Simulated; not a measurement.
# F_i (8-fold void) (0) in a 54-atom cell of LiF (Fm-3m), part 3 of 3

Wanted: the geometry of F_i (8-fold void) at charge 0 in LiF (Fm-3m), and the states that it brings. We take a cell of 54 host atoms with 1 F put in.

Plane-wave PAW DFT, PBEsol and HSE06; relaxation and single points of a defect supercell.

So far. Step 4 (Single point on the relaxed structure): Under HSE06 at the zone centre alone, the highest filled state is spin up, spread over 4 of 55 atoms, and the lowest empty one, 3.81 eV above it, is spin down, spread over 3 of 55 atoms.

### 4. Single point on the relaxed structure (continued)

Level of this step: plane-wave PAW DFT, HSE06; single point of a supercell; PAW set soft_1.

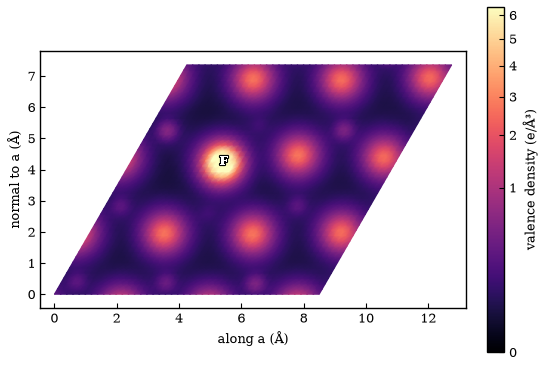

Valence density in the ac plane at fractional y = 0.750, through the centre, with atoms of F within 0.45 Å of it. It is the smooth field of the valence electrons, not physical close to the nuclei. The colour scale is stretched toward low values.

### 5. Single point

The energy is taken again at one point at (¼, ¼, ¼), on the same structure.

The sampling is now one point at (¼, ¼, ¼).

Input file q0_M1.hybq/input.yaml:

```yaml
crystal:
  checkpoint: "../q0_M1.hrelax.run"
  host: checkpoint
basis:
  ecutwfc: 420
  xc_grid: 2
hamiltonian:
  xc: hse06
  pseudopotentials: { kind: paw, paw: { folder: soft_1 } }
kpoints:
  mp_grid: { grid: [1, 1, 1], shift: [0.25, 0.25, 0.25] }
magnetization:
  spin_polarized: true
  initial_magnetization: 1
  spin_locking: { lock_magnetization: hard }
scf:
  occupations: { method: fermi_dirac, width: 0.01 }
  max_iter: 60
output:
  forces: true
  charged_corrections:
    epsilon: 2.09
    static_epsilon: 9.46
    defect_position: [0.083333, 0.75, 0.75]
  eigenvalues: true
checkpoint:
  read: "../q0_M1.hrelax.run"
  write: "../q0_M1.hybq.run"
  compress: false
  write_wavefunctions: false
  write_every: 100000
```

The run is started by

```sh
> dft run input.yaml --threads 4 --pin off --max-ram 14131MiB --backend cpu --events-out ev --progress --plain --runs-dir out
```

Numbers of over 12 decimals in the logs are rounded to 6 here.

The program printed:

```text
[...]
Warning: kpoints.mp_grid.shift: disabling space-group detection — at a shift other than 0 and half a step a hybrid functional's run that is held to the crystal's symmetry can end above its lowest state, and by default nothing tells of it, so the full k-mesh [...]
[...]
Crystal: 55 atoms, lattice volume = 434.138 Å³
Basis set: ecut = 420 eV, 8441 PW (Γ), exchange–correlation on 120×120×120 points (8 copies of the dense FFT grid, shifted against one another)
Bands: 194, of which v1, the nominal top of the filled ones, is band 139 counted from 1 (138 counted from 0)
Symmetry: 1 space group operations
k-points: 1
[...]
Frozen-core exchange: fock
[...]
SCF iter   7: F=-28237.934358 eV  HF=-28237.934372 eV  |F-HF|=1.39e-5  |Δ(HF+E_count)|=   3.04e-5  Δρ=5.45e-5 (↑2.59e-5 ↓5.45e-5)  dr2=1.59e-5  dr2_m=2.33e-6  M=1.000 μB ∫|m|=1.154 μB  ethr=3.45e-8  ⟨swp⟩=3.5  Hψ=729  notcnv=0
[...]
Internal energy: -28237.936480 eV  (E = F + TS)
E sigma→0 (E₀):  -28237.936480 eV
Fermi energy:    2.579402 (↑ 6.061017, ↓ 2.117181) eV
[...]
--- Forces (eV/Å), atoms counted from 1 ---
  atom   1  Li    -0.00188510    -0.00352721     0.00279584
  atom   2  F      0.00035719     0.00136340     0.00238865
  [... 2 atoms left out ...]
  atom   5  Li    -0.00058738    -0.00177247     0.00220888
  [... 6 atoms left out ...]
  atom  12  F      0.00874818    -0.00855403     0.00010988
  atom  13  Li     0.00136509     0.00879967     0.00228339
  [... 2 atoms left out ...]
  atom  16  F      0.00532987     0.00100322    -0.00396942
  atom  17  Li    -0.00909700    -0.00151932    -0.00226142
  atom  18  F      0.00094876     0.00019314    -0.00088968
  [... 16 atoms left out ...]
  atom  35  Li    -0.00100039     0.00052243     0.00025972
  [... 13 atoms left out ...]
  atom  49  Li     0.00166832     0.00054937    -0.00206496
  [... 4 atoms left out ...]
  atom  54  F     -0.00292149     0.00511575    -0.00069953
  atom  55  F      0.00183776    -0.00086906     0.00019275
  max |Σ_I F_I| component: 2.31e-5 eV/Å
--- Band table (eV) ---
[...]
[key lines of the parts left out:]
Magnetization: 1.0000 μB (139.0000 up, 138.0000 down)
Free energy (F): -28237.936480 eV
```

The job ended after 3.5 min (4 threads of Arm Neoverse V1, shared host; peak memory 1.9 GiB; 13 min of CPU time).

Under HSE06 at one point at (¼, ¼, ¼) the largest force component on this structure is 0.02 eV/Å. Filled and empty levels lie 3.81 eV apart.

The largest moments in the atoms' spheres: F54 0.45, F55 0.39, F24 0.10, F12 0.07, Li5 0.00, Li49 0.00 μB.

From the caveats of place-levels on the HSE06 run of this state at one point at (¼, ¼, ¼), each cut to its opening words:

- charge 0 (1 μB): its alignment with the host at atomic sites is doubtful: a part of the defect, F at [0.7194, 0.9498, 0.8324], stands 2.59 Å off the defect's place or the [...]
- charge 0 (1 μB): its alignment with the host at atomic sites is doubtful: the mean over the far sites moves by +0.0911 eV from their farther parts to their nearer, more than [...]
- charge 0 (1 μB): its displacements don't fall off away from the defect: farther atoms stand 0.043 Å off the host's places
- charge 0 (1 μB): flagged: stability check not made

### 6. What came out

```
charge                                                                 : 0
total moment                                                           : 1.00 μB, locked in the input
energy gained in the first finished relaxation of this state as set up : 7.00 eV, from the start as set up
largest displacement from the places given at the start (HSE06)        : 1.16 Å, counted against the far atoms
neighbours of F55 (HSE06)                                              : Li 1.77, Li 1.77, F 1.82, Li 2.10, Li 2.10, F 2.18 Å
highest filled state at the first k-point                              : spin up, spread over 4 of 55 atoms
lowest empty state at the first k-point                                : 3.81 eV above it, spin down, spread over 3 of 55 atoms
largest moment in an atom's sphere                                     : 0.45 μB on F54, 2.6 Å from the centre
largest contact hyperfine coupling                                     : 499 MHz (19F, F55)
largest moment in an atom's sphere                                     : 0.45 μB on F54, 2.6 Å from the centre
```

**Reading.** At charge 0 the cell relaxes by 7.00 eV from its start (a figure that depends in part on that start) in its first finished relaxation; after the last one (HSE06) atoms stand up to 1.16 Å from the places given at the start; at the first k-point the highest filled state is spread over 4 of 55 atoms and the lowest empty one lies 3.81 eV above it. place-levels (HSE06) holds charge 0 at 1 μB, and puts (+1/0) at 1.51 eV and (0/−1) at 3.83 eV above the valence top, with a gap of 11.55 eV. The energy fell by 6.995 eV from the randomly displaced start; against the sites as typed, F55 ends farthest off, by 1.14 Å, once the mean shift is taken out. F55 ends 1.14 Å from where it was put, so the defect's name tells the start alone. Under HSE06, from the first step to the last the energy fell by 0.053 eV, and the largest move was 0.10 Å (F54). Keep in mind: one k-point off the zone centre stands for the whole zone; the images are only 8.5 Å apart.

[Logs are printed without paths, hosts, clocks, repeated set-up lines and the standing remarks that a program may print on its own settings, such as how far it seeks lower states.]

[Hosts, paths, dates, database ids (printed as entryN), source tags and the programs' standing remarks are cut or masked in the printed files.]

[A defect's name tells the site on which it was built; relaxed atoms can leave that site.]

[For some hosts the program warned that the k-mesh of the response run may be too coarse for force constants and the static dielectric constant; such warnings are not shown here.]
